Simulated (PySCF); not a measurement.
# From one method to the next for TcF2 (sextet)

What do other methods print for TcF2 (sextet)?

The runs use PySCF 2.14.0; method and basis as typed in the scripts.

2 further runs of the same task are left out: 2 for a known fault of the program.

## 1. The system as given

TcF2 (sextet): 3 atoms, charge 0, spin multiplicity 6.

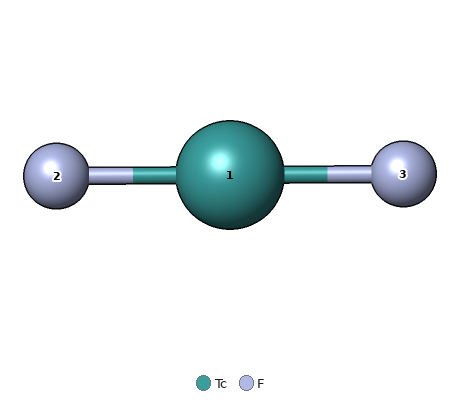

The starting geometry (technetium teal, fluorine light blue); atoms are numbered from 1 in the order of the file.

Coordinates:

```xyz
3
F2Tc
Tc    0.00000    0.00000    0.00000
F     1.90400    0.00000    0.00000
F    -1.90400    0.00000    0.00000
```

## 2. The run that the others are compared with

Input file input.py:

```python
from pyscf import gto, scf, mp

mol = gto.M(
    atom='Tc 0 0 0; F 1.904 0 0; F -1.904 0 0',
    basis='crenbl',
    ecp={'Tc': 'crenbl', 'F': 'crenbl'},
    charge=0,
    spin=5,
    verbose=4,
)
mf = scf.UHF(mol)
mf.level_shift = 0.3
mf = mf.newton()
mf.kernel()
mp.MP2(mf).kernel()
mf.dip_moment()
print('orbital energies (hartree):', [e[max(0, n-3):n+3].round(4) for e, n in zip(mf.mo_energy, mol.nelec)])
```

Started as:

```console
OMP_NUM_THREADS=1 python input.py
```

Output:

```text
PySCF version 2.14.0

[INPUT] verbose = 4
[INPUT] num. atoms = 3
[INPUT] num. electrons = 29
[INPUT] charge = 0
[INPUT] spin (= nelec alpha-beta = 2S) = 5
[INPUT] symmetry False subgroup None
[INPUT] Mole.unit = angstrom
[INPUT] Symbol           X                Y                Z      unit          X                Y                Z       unit  Magmom
[INPUT]  1 Tc     0.000000000000   0.000000000000   0.000000000000 AA    0.000000000000   0.000000000000   0.000000000000 Bohr   0.0
[INPUT]  2 F      1.904000000000   0.000000000000   0.000000000000 AA    3.598038541172   0.000000000000   0.000000000000 Bohr   0.0
[INPUT]  3 F     -1.904000000000   0.000000000000   0.000000000000 AA   -3.598038541172   0.000000000000   0.000000000000 Bohr   0.0

nuclear repulsion = 65.1743991390441
number of shells = 30
number of NR pGTOs = 72
number of NR cGTOs = 72
basis = crenbl
ecp = {'Tc': 'crenbl', 'F': 'crenbl'}

******** <class 'pyscf.soscf.newton_ah.SecondOrderUHF'> ********
method = SecondOrderUHF
initial guess = minao
damping factor = 0
level_shift factor = 0.3
DIIS = <class 'pyscf.scf.diis.CDIIS'>
diis_start_cycle = 1
diis_space = 8
diis_damp = 0
SCF conv_tol = 1e-09
SCF conv_tol_grad = None
SCF max_cycles = 50
direct_scf = True
direct_scf_tol = 1e-13
number electrons alpha = 17  beta = 12
******** <class 'pyscf.scf.uhf.UHF'> Newton solver flags ********
SCF tol = 1e-09
conv_tol_grad = None
max. SCF cycles = 50
direct_scf = True
direct_scf_tol = 1e-13
max_cycle_inner = 12
max_stepsize = 0.05
ah_start_tol = 1e+09
ah_level_shift = 0
ah_conv_tol = 1e-12
ah_lindep = 1e-14
ah_start_cycle = 1
ah_max_cycle = 40
ah_grad_trust_region = 2.5
kf_interval = 4
kf_trust_region = 5
canonicalization = True
Set conv_tol_grad to 3.16228e-05
[... the frontier-level lines of each cycle are left out ...]

Initial guess E= -127.45305462848  |g|= 1.04696
macro= 0  E= -127.682880283862  delta_E= -0.229826  |g|= 0.129073  3 KF 9 JK
macro= 1  E= -127.684932534  delta_E= -0.00205225  |g|= 0.000221472  3 KF 12 JK
macro= 2  E= -127.684932534  delta_E= 0  |g|= 1.20357e-05  1 KF 2 JK
Canonicalize SCF orbitals
macro X = 3  E=-127.684932534  |g|= 1.20357e-05  total 8 KF 27 JK
converged SCF energy = -127.684932534  <S^2> = 8.7629809  2S+1 = 6.0043254

******** <class 'pyscf.mp.ump2.UMP2'> ********
nocc = (np.int64(17), np.int64(12)), nmo = (72, 72)
E(UMP2) = -128.156806105747  E_corr = -0.471873571747148
E(SCS-UMP2) = -128.124826460165  E_corr = -0.439893926165103
E_corr(same-spin) = -0.145793492228625
E_corr(oppo-spin) = -0.326080079518523
Dipole moment(X, Y, Z, Debye): -0.00000, -0.00000, -0.00000
orbital energies (hartree): [array([-0.4768, -0.4768, -0.4189,  0.03  ,  0.03  ,  0.0722]), array([-0.5661, -0.5609, -0.5609,  0.0053,  0.0443,  0.0443])]
```

It took 2.9 s on 1 thread of Arm Neoverse N1, shared host; peak memory 0.17 GiB.

In short: E(SCF) = -127.684933 Eh, 3 macro-iterations, E(MP2) − E(SCF) = -0.47187 Eh, ⟨S²⟩ = 8.763, μ = 0.00 D (of the SCF density).

No search for the lowest state was made; open d or f shells can end in a higher solution. The sextet is typed in the script; nothing here shows that it is the ground state.

## 3. Population analysis

Variant 1 changes step after the SCF: mp2 → analyze.

Edit input.py of step 2 so:

```diff
@@ -1,2 +1,2 @@
-from pyscf import gto, scf, mp
+from pyscf import gto, scf
 
@@ -14,3 +14,3 @@
 mf.kernel()
-mp.MP2(mf).kernel()
+mf.mulliken_pop()
 mf.dip_moment()
```

Started as:

```console
OMP_NUM_THREADS=1 python input.py
```

Output:

```text
[... 61 set-up lines left out, the same as in an earlier log ...]
macro= 0  E= -127.682880283862  delta_E= -0.229826  |g|= 0.129073  3 KF 9 JK
macro= 1  E= -127.684932534  delta_E= -0.00205225  |g|= 0.000221472  3 KF 12 JK
macro= 2  E= -127.684932534  delta_E= 0  |g|= 1.20357e-05  1 KF 2 JK
Canonicalize SCF orbitals
macro X = 3  E=-127.684932534  |g|= 1.20357e-05  total 8 KF 27 JK
converged SCF energy = -127.684932534  <S^2> = 8.7629809  2S+1 = 6.0043254
 ** Mulliken pop       alpha | beta **
pop of  0 Tc 4s       -0.33165 | -0.31830
pop of  0 Tc 5s        0.89285 | 0.88698
pop of  0 Tc 6s        0.44912 | 0.42718
pop of  0 Tc 7s        0.39755 | 0.04656
pop of  0 Tc 8s        0.03646 | -0.00555
pop of  0 Tc 4px      -0.05818 | -0.05723
pop of  0 Tc 4py      -0.05342 | -0.05532
pop of  0 Tc 4pz      -0.05342 | -0.05532
pop of  0 Tc 5px       0.68947 | 0.68969
pop of  0 Tc 5py       0.63892 | 0.67486
pop of  0 Tc 5pz       0.63892 | 0.67486
pop of  0 Tc 6px       0.38577 | 0.37839
pop of  0 Tc 6py       0.40923 | 0.37744
pop of  0 Tc 6pz       0.40923 | 0.37744
pop of  0 Tc 7px       0.00570 | -0.00517
pop of  0 Tc 7py       0.03144 | 0.02684
pop of  0 Tc 7pz       0.03144 | 0.02684
pop of  0 Tc 8px       0.00378 | 0.00426
pop of  0 Tc 8py       0.00036 | 0.00122
pop of  0 Tc 8pz       0.00036 | 0.00122
pop of  0 Tc 4dxy      0.08858 | 0.00157
pop of  0 Tc 4dyz      0.07984 | 0.00000
pop of  0 Tc 4dz^2     0.07409 | 0.00150
pop of  0 Tc 4dxz      0.08858 | 0.00157
pop of  0 Tc 4dx2-y2    0.06258 | 0.00449
pop of  0 Tc 5dxy      0.34533 | 0.00729
pop of  0 Tc 5dyz      0.32079 | 0.00000
pop of  0 Tc 5dz^2     0.29431 | 0.00376
pop of  0 Tc 5dxz      0.34533 | 0.00729
pop of  0 Tc 5dx2-y2    0.24134 | 0.01129
pop of  0 Tc 6dxy      0.45597 | 0.01723
pop of  0 Tc 6dyz      0.44965 | 0.00000
pop of  0 Tc 6dz^2     0.42448 | 0.01998
pop of  0 Tc 6dxz      0.45597 | 0.01723
pop of  0 Tc 6dx2-y2    0.37412 | 0.05995
pop of  0 Tc 7dxy      0.13038 | 0.04947
pop of  0 Tc 7dyz      0.14972 | 0.00000
pop of  0 Tc 7dz^2     0.14161 | 0.00146
pop of  0 Tc 7dxz      0.13038 | 0.04947
pop of  0 Tc 7dx2-y2    0.12539 | 0.00437
pop of  1 F 2s       -0.02870 | -0.02846
pop of  1 F 3s        0.48650 | 0.48086
pop of  1 F 4s        0.26079 | 0.26228
pop of  1 F 5s        0.28312 | 0.28669
pop of  1 F 2px       0.01605 | 0.01682
pop of  1 F 2py       0.01822 | 0.01688
pop of  1 F 2pz       0.01822 | 0.01688
pop of  1 F 3px       0.16356 | 0.17091
pop of  1 F 3py       0.18631 | 0.17304
pop of  1 F 3pz       0.18631 | 0.17304
pop of  1 F 4px       0.41152 | 0.42846
pop of  1 F 4py       0.44448 | 0.41961
pop of  1 F 4pz       0.44448 | 0.41961
pop of  1 F 5px       0.30276 | 0.30565
pop of  1 F 5py       0.32759 | 0.34017
pop of  1 F 5pz       0.32759 | 0.34017
pop of  2 F 2s       -0.02870 | -0.02846
pop of  2 F 3s        0.48650 | 0.48086
pop of  2 F 4s        0.26079 | 0.26228
pop of  2 F 5s        0.28312 | 0.28669
pop of  2 F 2px       0.01605 | 0.01682
pop of  2 F 2py       0.01822 | 0.01688
pop of  2 F 2pz       0.01822 | 0.01688
pop of  2 F 3px       0.16356 | 0.17091
pop of  2 F 3py       0.18631 | 0.17304
pop of  2 F 3pz       0.18631 | 0.17304
pop of  2 F 4px       0.41152 | 0.42846
pop of  2 F 4py       0.44448 | 0.41961
pop of  2 F 4pz       0.44448 | 0.41961
pop of  2 F 5px       0.30276 | 0.30565
pop of  2 F 5py       0.32759 | 0.34017
pop of  2 F 5pz       0.32759 | 0.34017
In total            17.00000 | 12.00000
 ** Mulliken atomic charges   ( Nelec_alpha | Nelec_beta ) **
charge of  0Tc =      1.34279  (     9.30239      4.35482 )
charge of  1F =     -0.67140  (     3.84881      3.82259 )
charge of  2F =     -0.67140  (     3.84881      3.82259 )
Dipole moment(X, Y, Z, Debye): -0.00000, -0.00000, -0.00000
orbital energies (hartree): [array([-0.4768, -0.4768, -0.4189,  0.03  ,  0.03  ,  0.0722]), array([-0.5661, -0.5609, -0.5609,  0.0053,  0.0443,  0.0443])]
```

Run time: 2.2 s. Hardware: 1 thread of Arm Neoverse N1, shared host.

This run: E(SCF) = -127.684933 Eh (no change), 3 macro-iterations, ⟨S²⟩ = 8.763, μ = 0.00 D.

## 4. Blyp (UKS)

Variant 2 changes functional: none (Hartree–Fock) → blyp; SCF type: UHF → UKS; step after the SCF: mp2 → analyze.

Edit input.py of step 2 so:

```diff
@@ -1,2 +1,2 @@
-from pyscf import gto, scf, mp
+from pyscf import gto, dft
 
@@ -10,3 +10,3 @@
 )
-mf = scf.UHF(mol)
+mf = dft.UKS(mol, xc='blyp')
 mf.level_shift = 0.3
@@ -14,3 +14,3 @@
 mf.kernel()
-mp.MP2(mf).kernel()
+mf.mulliken_pop()
 mf.dip_moment()
```

Started as:

```console
OMP_NUM_THREADS=1 python input.py
```

Output:

```text
[... 21 set-up lines left out, the same as in an earlier log ...]
******** <class 'pyscf.soscf.newton_ah.SecondOrderUKS'> ********
method = SecondOrderUKS
[... 13 set-up lines left out, the same as in an earlier log ...]
XC library pyscf.dft.libxc version 7.0.0
    S. Lehtola, C. Steigemann, M. J.T. Oliveira, and M. A.L. Marques.,  SoftwareX 7, 1–5 (2018)
XC functionals = blyp
    A. D. Becke.,  Phys. Rev. A 38, 3098 (1988)
    C. Lee, W. Yang, and R. G. Parr.,  Phys. Rev. B 37, 785 (1988)
    B. Miehlich, A. Savin, H. Stoll, and H. Preuss.,  Chem. Phys. Lett. 157, 200 (1989)
radial grids:
    Treutler-Ahlrichs [JCP 102, 346 (1995); DOI:10.1063/1.469408] (M4) radial grids
[... 1 set-up line left out, the same as in an earlier log ...]
becke partition: Becke, JCP 88, 2547 (1988); DOI:10.1063/1.454033
pruning grids: <function nwchem_prune>
grids dens level: 3
symmetrized grids: False
atomic radii adjust function: <function treutler_atomic_radii_adjust>
small_rho_cutoff = 0
******** <class 'pyscf.dft.uks.UKS'> Newton solver flags ********
[... 18 set-up lines left out, the same as in an earlier log ...]
tot grids = 50704
[... the frontier-level lines of each cycle are left out ...]
[... 1 set-up line left out, the same as in an earlier log ...]
[... 1 set-up line left out, the same as in an earlier log ...]
Initial guess E= -128.49128174605  |g|= 0.988332
macro= 0  E= -128.780611343326  delta_E= -0.28933  |g|= 0.794802  3 KF 15 JK
macro= 1  E= -128.838077830796  delta_E= -0.0574665  |g|= 0.692376  2 KF 6 JK
macro= 2  E= -128.839755202825  delta_E= -0.00167737  |g|= 3.90034e-05  3 KF 11 JK
macro= 3  E= -128.839755202825  delta_E= -5.68434e-13  |g|= 5.20088e-06  1 KF 2 JK
Canonicalize SCF orbitals
macro X = 4  E=-128.839755202825  |g|= 5.20088e-06  total 10 KF 39 JK
converged SCF energy = -128.839755202825  <S^2> = 8.7541982  2S+1 = 6.0013992
 ** Mulliken pop       alpha | beta **
pop of  0 Tc 4s       -0.34467 | -0.32009
pop of  0 Tc 5s        0.94044 | 0.89507
pop of  0 Tc 6s        0.41481 | 0.41904
pop of  0 Tc 7s        0.45440 | 0.05136
pop of  0 Tc 8s        0.10541 | -0.00476
pop of  0 Tc 4px      -0.05879 | -0.05815
pop of  0 Tc 4py      -0.05598 | -0.05605
pop of  0 Tc 4pz      -0.05598 | -0.05605
pop of  0 Tc 5px       0.69125 | 0.68762
pop of  0 Tc 5py       0.66474 | 0.67064
pop of  0 Tc 5pz       0.66474 | 0.67064
pop of  0 Tc 6px       0.38193 | 0.38075
pop of  0 Tc 6py       0.38854 | 0.38094
pop of  0 Tc 6pz       0.38854 | 0.38094
pop of  0 Tc 7px       0.00190 | -0.00127
pop of  0 Tc 7py       0.04348 | 0.04131
pop of  0 Tc 7pz       0.04348 | 0.04131
pop of  0 Tc 8px       0.00739 | 0.00791
pop of  0 Tc 8py       0.00272 | 0.00388
pop of  0 Tc 8pz       0.00272 | 0.00388
pop of  0 Tc 4dxy      0.08476 | 0.00899
pop of  0 Tc 4dyz      0.07729 | 0.00000
pop of  0 Tc 4dz^2     0.07052 | 0.00351
pop of  0 Tc 4dxz      0.08476 | 0.00899
pop of  0 Tc 4dx2-y2    0.05698 | 0.01054
pop of  0 Tc 5dxy      0.32328 | 0.03792
pop of  0 Tc 5dyz      0.30480 | 0.00000
pop of  0 Tc 5dz^2     0.27453 | 0.01140
pop of  0 Tc 5dxz      0.32328 | 0.03792
pop of  0 Tc 5dx2-y2    0.21398 | 0.03421
pop of  0 Tc 6dxy      0.43653 | 0.06440
pop of  0 Tc 6dyz      0.42405 | 0.00000
pop of  0 Tc 6dz^2     0.39547 | 0.03088
pop of  0 Tc 6dxz      0.43653 | 0.06440
pop of  0 Tc 6dx2-y2    0.33830 | 0.09263
pop of  0 Tc 7dxy      0.17567 | 0.08957
pop of  0 Tc 7dyz      0.19385 | 0.00000
pop of  0 Tc 7dz^2     0.17688 | 0.00424
pop of  0 Tc 7dxz      0.17567 | 0.08957
pop of  0 Tc 7dx2-y2    0.14295 | 0.01272
pop of  1 F 2s       -0.02897 | -0.02867
pop of  1 F 3s        0.50279 | 0.49551
pop of  1 F 4s        0.22822 | 0.22953
pop of  1 F 5s        0.29929 | 0.30486
pop of  1 F 2px       0.01701 | 0.01712
pop of  1 F 2py       0.01957 | 0.01668
pop of  1 F 2pz       0.01957 | 0.01668
pop of  1 F 3px       0.17545 | 0.17612
pop of  1 F 3py       0.20183 | 0.17314
pop of  1 F 3pz       0.20183 | 0.17314
pop of  1 F 4px       0.40022 | 0.40208
pop of  1 F 4py       0.43511 | 0.38274
pop of  1 F 4pz       0.43511 | 0.38274
pop of  1 F 5px       0.27416 | 0.27465
pop of  1 F 5py       0.31161 | 0.30665
pop of  1 F 5pz       0.31161 | 0.30665
pop of  2 F 2s       -0.02897 | -0.02867
pop of  2 F 3s        0.50279 | 0.49551
pop of  2 F 4s        0.22822 | 0.22953
pop of  2 F 5s        0.29929 | 0.30486
pop of  2 F 2px       0.01701 | 0.01712
pop of  2 F 2py       0.01957 | 0.01668
pop of  2 F 2pz       0.01957 | 0.01668
pop of  2 F 3px       0.17545 | 0.17612
pop of  2 F 3py       0.20183 | 0.17314
pop of  2 F 3pz       0.20183 | 0.17314
pop of  2 F 4px       0.40022 | 0.40208
pop of  2 F 4py       0.43511 | 0.38274
pop of  2 F 4pz       0.43511 | 0.38274
pop of  2 F 5px       0.27416 | 0.27465
pop of  2 F 5py       0.31161 | 0.30665
pop of  2 F 5pz       0.31161 | 0.30665
In total            17.00000 | 12.00000
 ** Mulliken atomic charges   ( Nelec_alpha | Nelec_beta ) **
charge of  0Tc =      0.86805  (     9.39117      4.74078 )
charge of  1F =     -0.43402  (     3.80442      3.62961 )
charge of  2F =     -0.43403  (     3.80442      3.62961 )
Dipole moment(X, Y, Z, Debye):  0.00003, -0.00000,  0.00000
orbital energies (hartree): [array([-0.2333, -0.2151, -0.2151, -0.0407, -0.0407, -0.0298]), array([-0.3284, -0.3188, -0.3188, -0.1754, -0.1754, -0.1602])]
```

Run time: 18 s. Hardware: 1 thread of Arm Neoverse N1, shared host; peak memory 0.33 GiB.

This run: E(SCF) = -128.839755 Eh, 4 macro-iterations, ⟨S²⟩ = 8.754, μ = 0.00 D.

## 5. SCF alone

Variant 3 changes step after the SCF: mp2 → none.

Edit input.py of step 2 so:

```diff
@@ -1,2 +1,2 @@
-from pyscf import gto, scf, mp
+from pyscf import gto, scf
 
@@ -14,3 +14,2 @@
 mf.kernel()
-mp.MP2(mf).kernel()
 mf.dip_moment()
```

Started as:

```console
OMP_NUM_THREADS=1 python input.py
```

Output:

```text
[... 61 set-up lines left out, the same as in an earlier log ...]
macro= 0  E= -127.682880283862  delta_E= -0.229826  |g|= 0.129073  3 KF 9 JK
macro= 1  E= -127.684932534  delta_E= -0.00205225  |g|= 0.000221472  3 KF 12 JK
macro= 2  E= -127.684932534  delta_E= 0  |g|= 1.20357e-05  1 KF 2 JK
Canonicalize SCF orbitals
macro X = 3  E=-127.684932534  |g|= 1.20357e-05  total 8 KF 27 JK
converged SCF energy = -127.684932534  <S^2> = 8.7629809  2S+1 = 6.0043254
Dipole moment(X, Y, Z, Debye): -0.00000, -0.00000, -0.00000
orbital energies (hartree): [array([-0.4768, -0.4768, -0.4189,  0.03  ,  0.03  ,  0.0722]), array([-0.5661, -0.5609, -0.5609,  0.0053,  0.0443,  0.0443])]
```

Run time: 2.2 s. Hardware: 1 thread of Arm Neoverse N1, shared host.

Outcome: E(SCF) = -127.684933 Eh (no change), 3 macro-iterations, ⟨S²⟩ = 8.763, μ = 0.00 D.

(Continued in part 2 of 3.)
